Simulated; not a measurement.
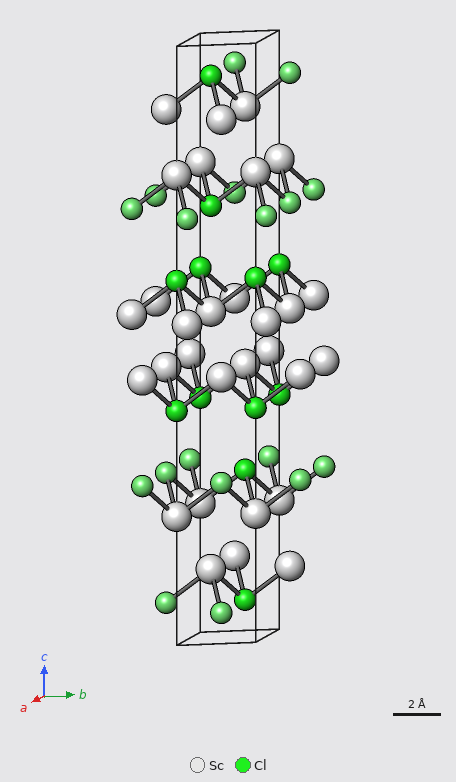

**Figure 1.** The input geometry (ball-and-stick view of the cell 3 times as large as that of the calculation, set on its symmetry axes, seen slightly off an axis; neighbours outside the cell are drawn fainter). An atom can appear more than once, as a periodic image.

ScCl: single-point calculation

ScCl (4 atoms in the cell), computed with DFT r2SCAN, scalar-relativistic, plane waves, PAW, no spin polarisation.

The structure derives from an entry of the Crystallography Open Database. It belongs to a series of runs on one base structure; here: bands on a fine mesh, Fermi surface.

The input:
```yaml
crystal:
  lattice:
    - [1.7507752595, 1.0108105674, 8.758743279]
    - [-1.7507752595, 1.0108105674, 8.758743279]
    - [0.0, -2.0216211348, 8.758743279]
  atoms:
    - { symbol: Sc, position: [0.2150255981, 0.2150255981, 0.2150255981] }
    - { symbol: Sc, position: [0.7849744019, 0.7849744019, 0.7849744019] }
    - { symbol: Cl, position: [0.3915393668, 0.3915393668, 0.3915393668] }
    - { symbol: Cl, position: [0.6084606332, 0.6084606332, 0.6084606332] }
basis:
  ecutwfc: 500
  ecutrho_ratio: 4
kpoints:
  mp_grid: { grid: [12, 12, 12] }
hamiltonian:
  xc: r2scan
scf:
  occupations: { method: gaussian, width: 0.05 }
output:
  forces: true
  stress: true
  eigenvalues: true
  eigenstates:
    nscf_kmesh: { grid: [14, 14, 14] }
    de_dk: true
    e_range: [-2.5, 2.5]
  write_density: true
  write_potential: true
  elf: true
  volumetric_format: npy
```

Machine: 4 threads of Arm Neoverse V1, 24 GiB of memory available, shared host.

Command:
```bash
dft run input.yaml --threads 4 --pin off --max-ram 9216MiB --backend cpu --events-out ev --progress --plain --runs-dir out
```

What the program printed:
```
basis.fft_grid_basis auto: the FFT boxes are laid along the combinations [[1, -1, 0], [0, 1, 0], [0, -1, 1]] of the cell's own vectors, 3.502, 8.989 and 3.502 Å long. The dense box has 27×72×27 points. Along the cell's own vectors, as sized, it would have 72×72×72, 7.11 times as many. Of the 12 symmetry operations that the crystal satisfies within crystal.symmetry.tolerance (time reversal apart; of a slab, those that keep its plane) the dense box along the cell's own vectors carries 12, and the one as laid loses 8 of those. basis.fft_grid_basis: typed keeps the cell's own vectors: state it where this run's energies or levels are differenced outside the engine with another run's, or held beside a run that keeps those vectors. Those combinations have planes normal to reciprocal vector 3, as the cell's own vectors have. Each planar average written beside output.write_density, output.write_potential has a row for each plane of the box: 27. The volumetric files lie along those combinations, not along the cell's own vectors: a cube or XSF file states them, and fields.json those of NumPy files.
Engine: dft, aarch64-unknown-linux-gnu
Pseudopotentials: kind: paw
Pseudopotential: Sc, paw, valence charge 11, recommended cutoff 500 eV (meta_gga), Sc.paw
Pseudopotential: Cl, paw, valence charge 7, recommended cutoff 500 eV (meta_gga), Cl.paw
Functional definition: r2SCAN
  parameter k0 = 0.174
  parameter k1 = 0.065
  parameter a1 = 4.9479
  exchange = r2scan_x(k0 = k0, k1 = k1, a1 = a1)
  correlation = r2scan_c
Crystal: 4 atoms, lattice volume = 93.002 Å³
Basis set: ecut = 500 eV, 2359 PW (Γ), FFT grids on a1−a2, a2, −a2+a3, exchange–correlation on 108×288×108 points (64 copies of the dense FFT grid, shifted against one another)
Bands: 22, of which v1, the nominal top of the filled ones, is band 18 counted from 1 (17 counted from 0)
Symmetry: 12 space group operations
Space group: R-3m (ITA 166), of the structure as read, at distance tolerance 4.5e-5 Å
k-points: 189 of 1728
Non-local potential: Sc, projectors of the file, l = 0: 3, l = 1: 2, l = 2: 3, l = 3: 1
Non-local potential: Cl, projectors of the file, l = 0: 2, l = 1: 2, l = 2: 2
PAW form: soft (Blöchl's): semilocal exchange-correlation on the pseudo side does not see the compensation charge
PAW frozen core: Sc, regenerated for the run's functional (the file was generated under x = pbe(κ = 0.804, μ = 0.2195149727645171), c = pbe(β = 0.06672455060314922))
PAW frozen core: Cl, regenerated for the run's functional (the file was generated under x = pbe(κ = 0.804, μ = 0.2195149727645171), c = pbe(β = 0.06672455060314922))
PAW one-centre angular grid: Sc, 590 points (default); XC on 160 Gauss nodes
PAW one-centre angular grid: Cl, 302 points (default); XC on 160 Gauss nodes
Initial density: superposition of atomic densities (neutral atoms: chi_scale 0, normalization atom), corrected by the library's trained network
Initial wavefunctions: pseudopotential atomic-orbital guess
Functional: x = r2scan, c = r2scan; τ floored in thin density (d = 2e-4 eV/Å³)
SCF iter   1: F=—  HF=-6454.690386 eV  |F-HF|=—  |Δ(HF+E_count)|=         —  Δρ=8.85e-3  dr2=6.99e-2  dr2_τ=1.96e-2  ethr=1.77e-3  ⟨swp⟩=4.8  Hψ=18855  notcnv=0
preconditioner: auto → LDOS  [metal: Δε(μ)=0.004 eV  Ē_g=6.161 eV  σ=0.050 eV  W_gap=0.04  n_scr=24 (ndim 8)  ℏωp=15.4 eV  f_vac=0.035  D(μ)=7.86/eV (n_scr^D=94)  β→1.0]
SCF iter   2: F=—  HF=-6454.752299 eV  |F-HF|=—  |Δ(HF+E_count)|=   6.19e-2  Δρ=3.52e-3  dr2=1.18e-2  dr2_τ=1.51e-3  ethr=1.94e-4  ⟨swp⟩=3.0  Hψ=10471  notcnv=0  defer=8
SCF iter   3: F=—  HF=-6454.751240 eV  |F-HF|=—  |Δ(HF+E_count)|=   1.06e-3  Δρ=1.07e-3  dr2=1.85e-3  dr2_τ=4.51e-5  ethr=3.28e-5  ⟨swp⟩=2.0  Hψ=8300  notcnv=0  defer=8
SCF iter   4: F=—  HF=-6454.751192 eV  |F-HF|=—  |Δ(HF+E_count)|=   4.75e-5  Δρ=3.58e-4  dr2=2.50e-4  dr2_τ=7.67e-6  ethr=5.14e-6  ⟨swp⟩=2.1  Hψ=6425  notcnv=0  defer=8
SCF iter   5: F=—  HF=-6454.751182 eV  |F-HF|=—  |Δ(HF+E_count)|=   1.05e-5  Δρ=2.05e-4  dr2=4.56e-5  dr2_τ=2.03e-6  ethr=6.94e-7  ⟨swp⟩=2.0  Hψ=7186  notcnv=0  defer=8
SCF iter   6: F=—  HF=-6454.751185 eV  |F-HF|=—  |Δ(HF+E_count)|=   3.41e-6  Δρ=4.98e-5  dr2=3.45e-6  dr2_τ=6.24e-8  ethr=1.27e-7  ⟨swp⟩=2.0  Hψ=7153  notcnv=0  defer=8
SCF iter   7: F=—  HF=-6454.751185 eV  |F-HF|=—  |Δ(HF+E_count)|=   1.50e-7  Δρ=1.59e-5  dr2=2.92e-7  dr2_τ=1.97e-8  ethr=9.58e-9  ⟨swp⟩=2.0  Hψ=6074  notcnv=0  defer=8
SCF iter   8: F=—  HF=-6454.751185 eV  |F-HF|=—  |Δ(HF+E_count)|=   4.31e-8  Δρ=4.88e-6  dr2=2.00e-8  dr2_τ=1.08e-9  ethr=8.12e-10  ⟨swp⟩=2.0  Hψ=6035  notcnv=0  defer=8
SCF iter   9: F=—  HF=-6454.751185 eV  |F-HF|=—  |Δ(HF+E_count)|=   2.26e-8  Δρ=1.25e-6  dr2=1.82e-9  dr2_τ=6.63e-11  ethr=5.56e-11  ⟨swp⟩=2.0  Hψ=5676  notcnv=0  defer=8
SCF iter  10: F=—  HF=-6454.751185 eV  |F-HF|=—  |Δ(HF+E_count)|=   1.83e-9  Δρ=3.33e-7  dr2=1.23e-10  dr2_τ=9.99e-12  ethr=5.04e-12  ⟨swp⟩=2.0  Hψ=6083  notcnv=0  defer=8
SCF iter  11: F=—  HF=-6454.751185 eV  |F-HF|=—  |Δ(HF+E_count)|=  7.91e-11  Δρ=1.08e-7  dr2=1.19e-11  dr2_τ=3.49e-13  ethr=1.00e-12  ⟨swp⟩=2.7  Hψ=6011  notcnv=0  defer=8
SCF iter  12: F=-6454.751185 eV  HF=-6454.751185 eV  |F-HF|=9.09e-13  |Δ(HF+E_count)|=  1.91e-11  Δρ=2.83e-8  dr2=5.95e-13  dr2_τ=6.53e-14  ethr=1.00e-12  ⟨swp⟩=5.3  Hψ=17076  notcnv=0
the search or the solves at the SCF's close seem to have found levels that the self-consistency loop had missed (the run counts 1). By its estimate they hold under 1e-12 electrons; where the run keeps them, the occupations were computed again with them
SCF 1 converged in 12 iterations: F = -6454.751185 eV  dr2 = 5.95e-13
  greatest PAW one-centre occupation: 0.998 electrons in one spin orbital (limit 2), on the Sc atom at site 1 (counted from 0), in its partial waves of l = 0
```

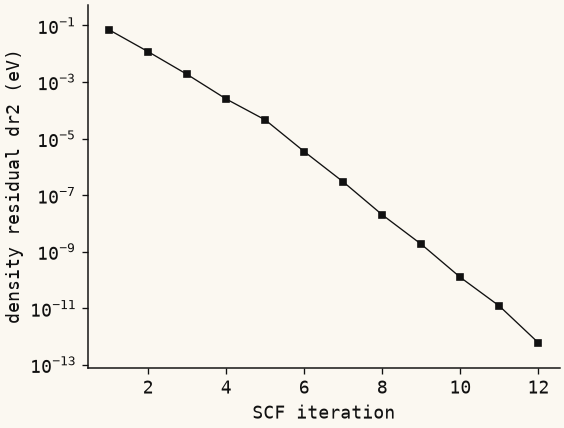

**Figure 2.** Convergence of the self-consistent field: density residual dr2 against the SCF iteration. The residual falls at every step.

```
NSCF: frozen V_eff on 288 k-points
SCF converged after 12 iterations
Free energy (F): -6454.751185 eV
Harris-Foulkes:  -6454.751185 eV  (|F-HF|=9.09e-13)
Internal energy: -6454.741241 eV  (E = F + TS)
E sigma→0 (E₀):  -6454.746213 eV
Entropy (-TS):   -0.009944 eV (-2.486 meV/atom)
Fermi energy:    7.641410 eV
--- Per-component energies (eV) ---
  E_band       = -427.959477
  E_kinetic    = 844.988956
  E_local      = -2530.445779  (includes V_loc(G=0)·N_el)
  E_nonlocal   = 218.659643
  E_hartree    = 896.522154
  E_xc         = -410.106335
  E_vxc        = -554.216703  (∫ρ·V_xc dr)
  E_paw        = -3260.488422  (= ΣΔE_a)
  E_vpaw       = -232.507844  (= ΣTr[D̂ρ^β])
  E_aug_tail   = 0.000081  (compensation charges beyond the density's cutoff)
  E_vtau       = 32.517833  (kinetic-family band-sum trace: ∫τ·v_τ [+ j·A + Jᵃ·Aᵃ] dr)
  E_ewald      = -2213.121742
  E_core_change = -0.749797  (= ΣΔE_core)
  E_smearing   = -0.009944  (= −TS)
  E_closure    = 0.000000  (closes the sum)
  Σ components = -6454.751185   (vs F -6454.751185, Δ=0.00e0)
--- Forces (eV/Å), atoms counted from 1 ---
  atom   1  Sc    -0.00000000    -0.00000000    -0.00179266
  atom   2  Sc    -0.00000000     0.00000000     0.00179266
  atom   3  Cl     0.00000000     0.00000000    -0.00216924
  atom   4  Cl     0.00000000    -0.00000000     0.00216924
  max |Σ_I F_I| component: 1.16e-18 eV/Å
--- Stress (GPa, compression-positive) ---
        0.995670       0.000000       0.000000
        0.000000       0.995670      -0.000000
        0.000000      -0.000000       0.993265
  P = ⅓ Tr σ = 0.9949 GPa (9.949 kbar)
--- Band table (eV; the first three rows and the last of 189) ---
  k-point 0: bands = ["-44.3047", "-44.2736", "-22.0305", "-21.8727", "-21.8727", "-21.8477", "-21.8374", "-21.8374", "-10.4594", "-10.2478", "0.8343", "2.0618", "3.0979", "3.0979", "3.1995", "3.1995", "5.3066", "8.0392", "9.2125", "9.2125", "9.4080", "9.6741"]
  k-point 1: bands = ["-44.3030", "-44.2729", "-22.0255", "-21.8944", "-21.8762", "-21.8499", "-21.8392", "-21.8374", "-10.4261", "-10.2212", "0.9042", "2.0937", "2.9067", "2.9693", "3.0592", "3.1708", "5.4323", "7.9627", "9.0416", "9.2174", "9.4467", "9.7315"]
  k-point 2: bands = ["-44.2985", "-44.2711", "-22.0125", "-21.9346", "-21.8856", "-21.8819", "-21.8443", "-21.8292", "-10.3334", "-10.1480", "1.0934", "2.1585", "2.4139", "2.4781", "2.9587", "3.0890", "5.6907", "7.7991", "8.6745", "9.2762", "9.4285", "9.8386"]
  k-point 188: bands = ["-44.3046", "-44.2736", "-22.0303", "-21.8727", "-21.8727", "-21.8479", "-21.8374", "-21.8374", "-10.4455", "-10.2626", "1.0717", "1.6767", "3.1220", "3.1220", "3.1747", "3.1747", "5.7092", "7.7396", "9.1881", "9.1881", "9.4145", "9.7124"]
--- Fermi surface from the table of eigenstates, both spin states counted (twice the sheets' area in a run without spin) ---
  How far the three rows differ hints at the mesh's error and does not bound it.
  reading                E - E_F (eV)   area (Å⁻²)  resistivity times mean free path along x, y, z (Ω·m²), under one mean free path over the surface
  by tetrahedra               -0.0034       14.829  1.5138e-15  1.5138e-15  7.4630e-15
  by the states' slopes       -0.0082       13.862  1.6222e-15  1.6222e-15  7.8485e-15
  on every second point        0.0063       14.986  1.4911e-15  1.4911e-15  7.7365e-15
```

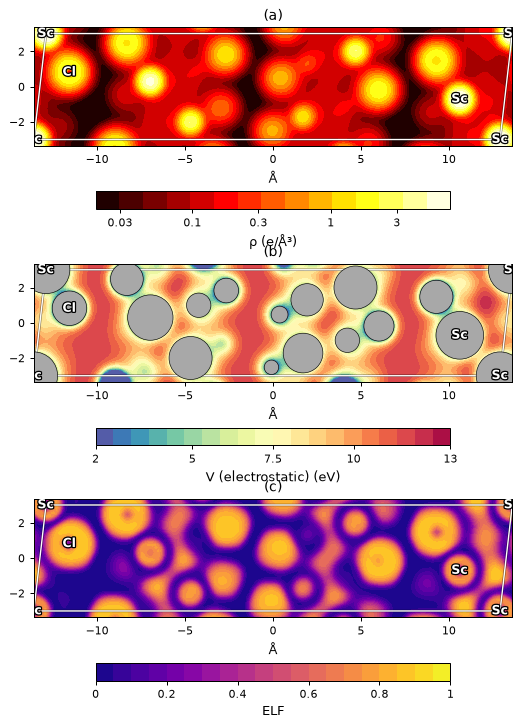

**Figure 3.** (a) valence pseudo-density; (b) electrostatic potential (local pseudopotential plus Hartree) felt by an electron; (c) electron localisation function on the (111) plane of the conventional cell. Grey discs, where drawn, cover atomic cores. Sc–Cl (2.57 Å): ρ at the midpoint is about 0.31 e/Å³; the ELF is about 0.30 at the midpoint; a polar contact without a shared pair, in a metal. Away from the nuclei the density in this plane falls to 0.007 e/Å³ at its lowest.The strong features right at Sc lie inside the PAW spheres (semicore, d or f shells) and say nothing about bonding. Outside the cores the potential energy rises away from the atoms and is highest about 2.3 Å from the nearest atoms; outside the discs it spans about 10 eV, and its zero is arbitrary. In a PAW calculation such maps are meaningful between the atoms, not at the nuclei.

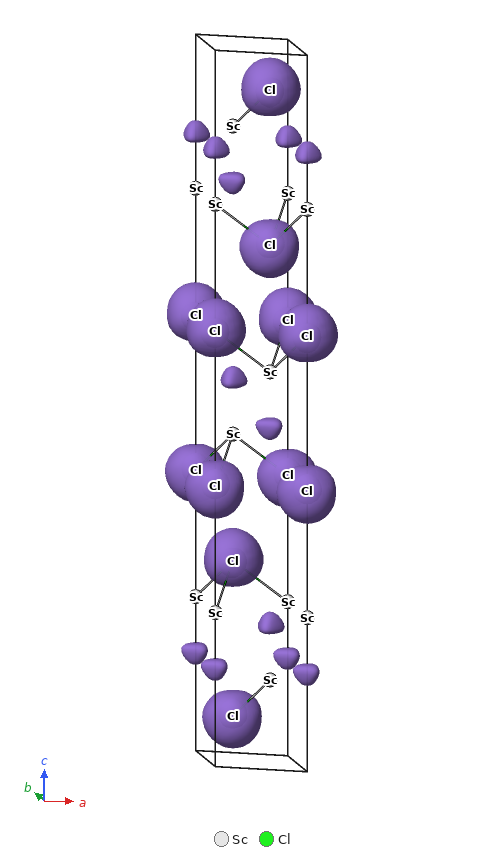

**Figure 4.** Isosurface of the ELF at 0.8 (purple), seen slightly off an axis. Only the valence region is drawn (cores and ρ < 0.01 e/Å³ removed). Sticks mark near contacts. The outline is the cell set on symmetry axes. Values along the shortest contacts: Sc–Cl (2.57 Å): the ELF is about 0.30 at the midpoint (a polar contact without a shared pair, in a metal).

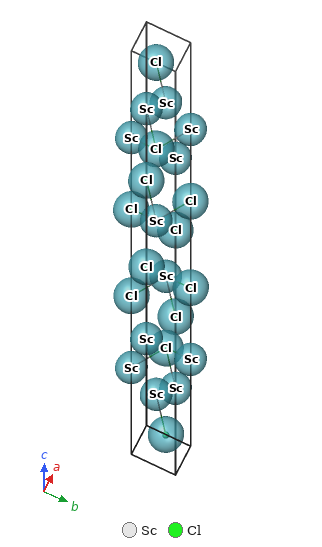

**Figure 5.** Isosurface of the valence pseudo-density at 0.5 e/Å³ (cyan), seen at an oblique angle. Sticks mark near contacts. The outline is the cell set on symmetry axes. At this value the density breaks into separate islands; it holds about 70 % of the electrons treated as valence (semicore included). It is pinched off along the Sc–Cl (2.57 Å) contacts. On the grid the lowest density along these lines, outside the cores, is 0.28 e/Å³ (Sc–Cl, 2.57 Å).

Summary:

```json
{"quantity": "outcome", "value": "converged"}
{"quantity": "space group (tolerance 0.01 Å)", "value": "R-3m (166)"}
{"quantity": "electrons treated", "value": "36"}
{"quantity": "free energy", "value": "−6454.7512 eV"}
{"quantity": "Fermi energy", "value": "7.641 eV"}
{"quantity": "gap on the k-point mesh", "value": "none (metallic)"}
{"quantity": "pressure", "value": "0.99 GPa"}
{"quantity": "largest force (length of the vector)", "value": "0.002 eV/Å"}
{"quantity": "wall time", "value": "29 s (CPU time 1.9 min)"}
{"quantity": "peak memory", "value": "0.98 GiB"}
```
